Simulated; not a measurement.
**CHBF2Te: a few dozen steps of dynamics**

Aim: follow CHBF2Te for 30 steps with a Langevin thermostat (700 K) and see how far bonds stretch and how energy moves between motion and potential.

The runs use an electronic-structure code, Gaussian basis; r2SCAN/def2-SVP.

### Step 1. The relaxed structure

The geometry comes from an earlier relaxation with PBE0-D4/def2-TZVP; it is a stationary point. Te takes the def2 core potential; no spin-orbit term is included.

SMILES `FC1(F)B[Te]1`, 6 atoms, charge 0, spin multiplicity 1.

Atoms are counted from 1 here; the program's logs count them from 0.

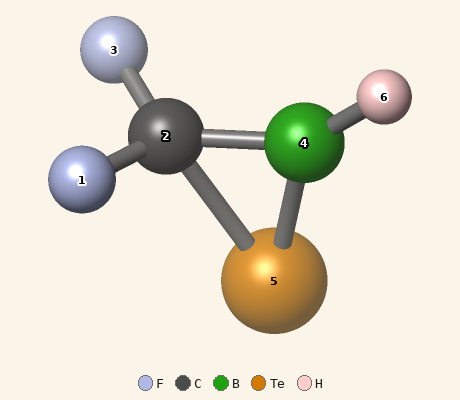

The geometry (fluorine light blue, carbon dark grey, boron green, tellurium orange, hydrogen pink); atoms are numbered from 1 in the order of the file.

Coordinates:

```csv
atom,x (Å),y (Å),z (Å)
F1,1.1543,-1.0896,0.7620
C2,0.1220,-0.5999,0.0834
F3,-0.7128,-1.5996,-0.1806
B4,-0.3100,0.8636,0.1473
Te5,0.6585,0.7113,-1.6889
H6,-0.8698,1.6502,0.8308
```

### Step 2. The run

in.yaml

```yaml
crystal:
  periodic: [false, false, false]
  atoms:
    - {symbol: F, position_ang: [1.154264, -1.089625, 0.762003]}
    - {symbol: C, position_ang: [0.121996, -0.599921, 0.083354]}
    - {symbol: F, position_ang: [-0.712835, -1.599593, -0.180565]}
    - {symbol: B, position_ang: [-0.310029, 0.863613, 0.147308]}
    - {symbol: Te, position_ang: [0.658550, 0.711310, -1.688878]}
    - {symbol: H, position_ang: [-0.869846, 1.650216, 0.830779]}
basis:
  gaussian: {orbitals: def2-SVP}
hamiltonian: {xc: {name: r2SCAN}}
md: {timestep: 1 fs, n_steps: 30, ensemble: nvt_langevin, temperature: 700, initial_velocities: maxwell_boltzmann, friction: 0.01, seed: 83}
```

Launch:

```sh
$ dft run in.yaml --threads 2 --pin off --events-out ev --progress --plain --max-ram 4352MiB
```

Log:

```text
Functional definition: r2SCAN
  name "r2SCAN"
  cite "Furness, Kaplan, Ning, Perdew & Sun, J. Phys. Chem. Lett. 11, 8208 (2020) doi:10.1021/acs.jpclett.0c02405"
  cite "Furness, Kaplan, Ning, Perdew & Sun, J. Phys. Chem. Lett. 11, 9248 (2020) doi:10.1021/acs.jpclett.0c03077"
  parent r2scan
  parameter k0 = 0.174
  parameter k1 = 0.065
  parameter a1 = 4.9479
  exchange = r2scan_x(k0 = k0, k1 = k1, a1 = a1)
  correlation = r2scan_c
986 factors; their error is unknown
mean field evaluation 1: about -14443.3786 eV, gradient 4.4e1 eV
mean field evaluation 2: about -14425.5317 eV, gradient 7.8e1 eV
mean field evaluation 4: about -14448.9488 eV, gradient 1.0e1 eV
mean field evaluation 8: about -14449.2492 eV, gradient 1.7e-1 eV
mean field evaluation 16: about -14449.2090 eV, gradient 5.7e-5 eV
mean field -14449.20897211 eV, -530.9986356994 hartree, gradient 1.1e-5 eV, S^2 0.000000; 0 other end points of the search recorded, 0 dependent functions left out
the calculation of the forces begins
reference -14449.20897930 eV, -530.9986359636 hartree; 27, 27 occupied and 60, 60 virtual orbitals, 986 factors
md step     0: t =     0.00 fs  T =   583.3 K  F+E_penalty+E_count = -14449.20897211 eV  E_kin = 0.452410 eV  (29 SCF iters)
these checks for a lower state are left out or cut short: starts, cluster_reference, orbital_swaps, neighbouring_geometries, increment
986 factors; their error is unknown
mean field -14449.14741956 eV, -530.9963736849 hartree, gradient 1.0e-5 eV, S^2 0.000000; 0 other end points of the search recorded, 0 dependent functions left out
the calculation of the forces begins
reference -14449.14742675 eV, -530.9963739493 hartree; 27, 27 occupied and 60, 60 virtual orbitals, 986 factors
md step     1: t =     1.00 fs  T =   435.6 K  F+E_penalty+E_count = -14449.14741956 eV  E_kin = 0.337854 eV  (31 SCF iters)
these checks for a lower state are left out or cut short: starts, cluster_reference, orbital_swaps, neighbouring_geometries, increment
986 factors; their error is unknown
mean field evaluation 32: about -14449.0707 eV, gradient 9.4e-6 eV
mean field -14449.07068053 eV, -530.9935535775 hartree, gradient 9.5e-6 eV, S^2 0.000000; 0 other end points of the search recorded, 0 dependent functions left out
the calculation of the forces begins
reference -14449.07068774 eV, -530.9935538428 hartree; 27, 27 occupied and 60, 60 virtual orbitals, 986 factors
md step     2: t =     2.00 fs  T =   331.3 K  F+E_penalty+E_count = -14449.07068053 eV  E_kin = 0.256970 eV  (31 SCF iters)
[... from here on, the SCF cycles and remarks between the steps are left out ...]
md step     3: t =     3.00 fs  T =   300.2 K  F+E_penalty+E_count = -14449.04729043 eV  E_kin = 0.232807 eV  (31 SCF iters)
md step     4: t =     4.00 fs  T =   335.1 K  F+E_penalty+E_count = -14449.05528212 eV  E_kin = 0.259860 eV  (31 SCF iters)
md step     5: t =     5.00 fs  T =   319.3 K  F+E_penalty+E_count = -14449.02803621 eV  E_kin = 0.247613 eV  (31 SCF iters)
md step     6: t =     6.00 fs  T =   245.8 K  F+E_penalty+E_count = -14448.96293336 eV  E_kin = 0.190644 eV  (32 SCF iters)
md step     7: t =     7.00 fs  T =   184.8 K  F+E_penalty+E_count = -14448.89810152 eV  E_kin = 0.143358 eV  (32 SCF iters)
md step     8: t =     8.00 fs  T =   180.0 K  F+E_penalty+E_count = -14448.86886211 eV  E_kin = 0.139590 eV  (33 SCF iters)
md step     9: t =     9.00 fs  T =   170.8 K  F+E_penalty+E_count = -14448.89043221 eV  E_kin = 0.132447 eV  (32 SCF iters)
md step    10: t =    10.00 fs  T =   277.0 K  F+E_penalty+E_count = -14448.96282839 eV  E_kin = 0.214862 eV  (31 SCF iters)
md step    11: t =    11.00 fs  T =   479.2 K  F+E_penalty+E_count = -14449.06487983 eV  E_kin = 0.371612 eV  (31 SCF iters)
md step    12: t =    12.00 fs  T =   571.1 K  F+E_penalty+E_count = -14449.13223896 eV  E_kin = 0.442894 eV  (31 SCF iters)
md step    13: t =    13.00 fs  T =   527.2 K  F+E_penalty+E_count = -14449.11293913 eV  E_kin = 0.408844 eV  (31 SCF iters)
md step    14: t =    14.00 fs  T =   470.3 K  F+E_penalty+E_count = -14449.02190774 eV  E_kin = 0.364732 eV  (32 SCF iters)
md step    15: t =    15.00 fs  T =   444.7 K  F+E_penalty+E_count = -14448.95596365 eV  E_kin = 0.344896 eV  (32 SCF iters)
md step    16: t =    16.00 fs  T =   441.4 K  F+E_penalty+E_count = -14448.97644515 eV  E_kin = 0.342336 eV  (33 SCF iters)
md step    17: t =    17.00 fs  T =   438.8 K  F+E_penalty+E_count = -14449.01464725 eV  E_kin = 0.340326 eV  (32 SCF iters)
md step    18: t =    18.00 fs  T =   406.5 K  F+E_penalty+E_count = -14448.99952029 eV  E_kin = 0.315238 eV  (31 SCF iters)
md step    19: t =    19.00 fs  T =   347.3 K  F+E_penalty+E_count = -14448.95182444 eV  E_kin = 0.269387 eV  (33 SCF iters)
md step    20: t =    20.00 fs  T =   314.6 K  F+E_penalty+E_count = -14448.91629209 eV  E_kin = 0.243952 eV  (32 SCF iters)
md step    21: t =    21.00 fs  T =   373.0 K  F+E_penalty+E_count = -14448.91490162 eV  E_kin = 0.289312 eV  (32 SCF iters)
md step    22: t =    22.00 fs  T =   444.6 K  F+E_penalty+E_count = -14448.95446197 eV  E_kin = 0.344792 eV  (33 SCF iters)
md step    23: t =    23.00 fs  T =   491.1 K  F+E_penalty+E_count = -14449.01957977 eV  E_kin = 0.380842 eV  (32 SCF iters)
md step    24: t =    24.00 fs  T =   604.1 K  F+E_penalty+E_count = -14449.07175900 eV  E_kin = 0.468478 eV  (32 SCF iters)
md step    25: t =    25.00 fs  T =   678.9 K  F+E_penalty+E_count = -14449.07241992 eV  E_kin = 0.526560 eV  (32 SCF iters)
md step    26: t =    26.00 fs  T =   495.1 K  F+E_penalty+E_count = -14449.00752106 eV  E_kin = 0.383974 eV  (32 SCF iters)
md step    27: t =    27.00 fs  T =   428.1 K  F+E_penalty+E_count = -14448.92971603 eV  E_kin = 0.331989 eV  (32 SCF iters)
md step    28: t =    28.00 fs  T =   351.0 K  F+E_penalty+E_count = -14448.90015071 eV  E_kin = 0.272193 eV  (32 SCF iters)
md step    29: t =    29.00 fs  T =   426.3 K  F+E_penalty+E_count = -14448.93276995 eV  E_kin = 0.330639 eV  (33 SCF iters)
these checks for a lower state are left out or cut short: starts, cluster_reference, orbital_swaps, neighbouring_geometries, increment
986 factors; their error is unknown
mean field -14448.97517704 eV, -530.9900438891 hartree, gradient 1.6e-5 eV, S^2 0.000000; 0 other end points of the search recorded, 0 dependent functions left out
the calculation of the forces begins
reference -14448.97518424 eV, -530.9900441537 hartree; 27, 27 occupied and 60, 60 virtual orbitals, 986 factors
986 factors; their error is unknown
mean field evaluation 256: about -14448.8711 eV, gradient 7.0e0 eV
mean field -14448.97517704 eV, -530.9900438891 hartree, gradient 1.7e-5 eV, S^2 0.000000; 1 other end points of the search recorded, 0 dependent functions left out
the calculation of the forces begins
reference -14448.97518424 eV, -530.9900441537 hartree; 27, 27 occupied and 60, 60 virtual orbitals, 986 factors
md step    30: t =    30.00 fs  T =   510.0 K  F+E_penalty+E_count = -14448.97517704 eV  E_kin = 0.395514 eV  (30 SCF iters)
Total energy: -14448.97518424 eV, -530.9900441537 hartree
Atom 0 at     1.164415    -1.135222     0.734087 Å, force     0.546427    -1.077264     0.544482 eV/Å
Atom 1 at     0.079540    -0.659963     0.205915 Å, force    -0.237695     3.481467    -0.633162 eV/Å
Atom 2 at    -0.778119    -1.588520    -0.119640 Å, force    -0.104917    -0.278933     0.294272 eV/Å
Atom 3 at    -0.105166     0.977454     0.198761 Å, force    -0.094687    -2.714962    -0.696544 eV/Å
Atom 4 at     0.688776     0.735335    -1.713467 Å, force     0.057927     0.145840    -0.018567 eV/Å
Atom 5 at    -0.614149     1.797612     0.864682 Å, force    -0.167056     0.443852     0.509519 eV/Å
Dipole moment:    -0.051327    -0.013422     0.112735 e Å
```

Wall time 2.3 min (2 threads of Intel Xeon at 2.50GHz, shared host).

### Step 3. Frames and traces

One row in 2; energies are counted from the first frame:

```csv
time (fs),T (K),potential (meV),B4–H6 (Å)
0.0,583,0.0,1.183
2.0,331,138.3,1.115
4.0,335,153.7,1.161
6.0,246,246.0,1.254
8.0,180,340.1,1.313
10.0,277,246.1,1.298
12.0,571,76.7,1.205
14.0,470,187.1,1.110
16.0,441,232.5,1.118
18.0,406,209.5,1.216
20.0,315,292.7,1.295
22.0,445,254.5,1.301
24.0,604,137.2,1.234
26.0,495,201.5,1.141
28.0,351,308.8,1.114
30.0,510,233.8,1.173
```

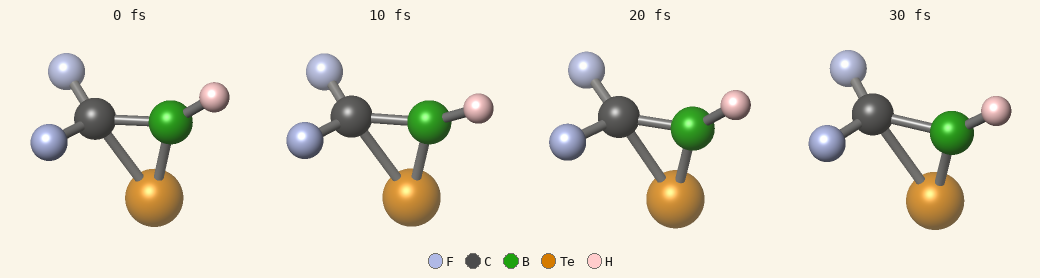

Four frames; sticks are those of the first frame.

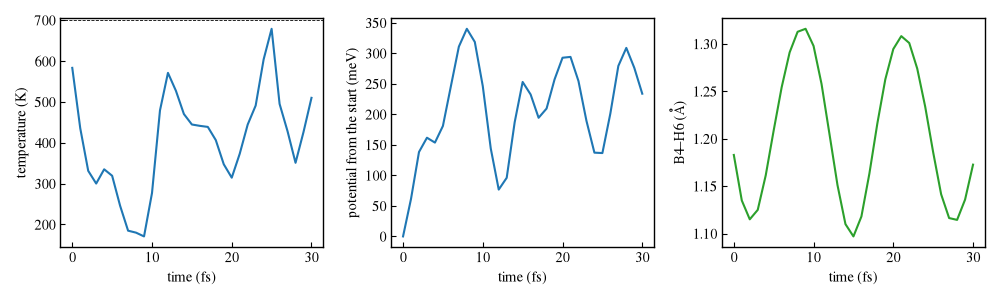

Temperature (the set value dashed), potential energy and the bond that swings most.

Positions (Å) and forces (eV/Å) at 30.0 fs:

```xyz
6

F     1.164   -1.135    0.734    0.546   -1.077    0.544
C     0.080   -0.660    0.206   -0.238    3.481   -0.633
F    -0.778   -1.589   -0.120   -0.105   -0.279    0.294
B    -0.105    0.977    0.199   -0.095   -2.715   -0.697
Te    0.689    0.735   -1.713    0.058    0.146   -0.019
H    -0.614    1.798    0.865   -0.167    0.444    0.510
```

### Step 4. Summary of results

| quantity | value |
| --- | --- |
| length | 30 steps of 1.0 fs |
| temperature, first and last frame | 583, 510 K |
| temperature, second half | mean 450 K, from 315 to 679 K |
| swing of the potential | 340 meV |
| range of B4–H6 | 1.097 to 1.316 Å |

In words: From 583 K at the start the temperature swings between 171 and 679 K: with 6 atoms there is no steady value. The first value differs from the one set because the log counts other degrees of freedom than the draw of velocities did. B4–H6 swings most, by 0.22 Å; no bond breaks. A run of 30 fs gives no averages.
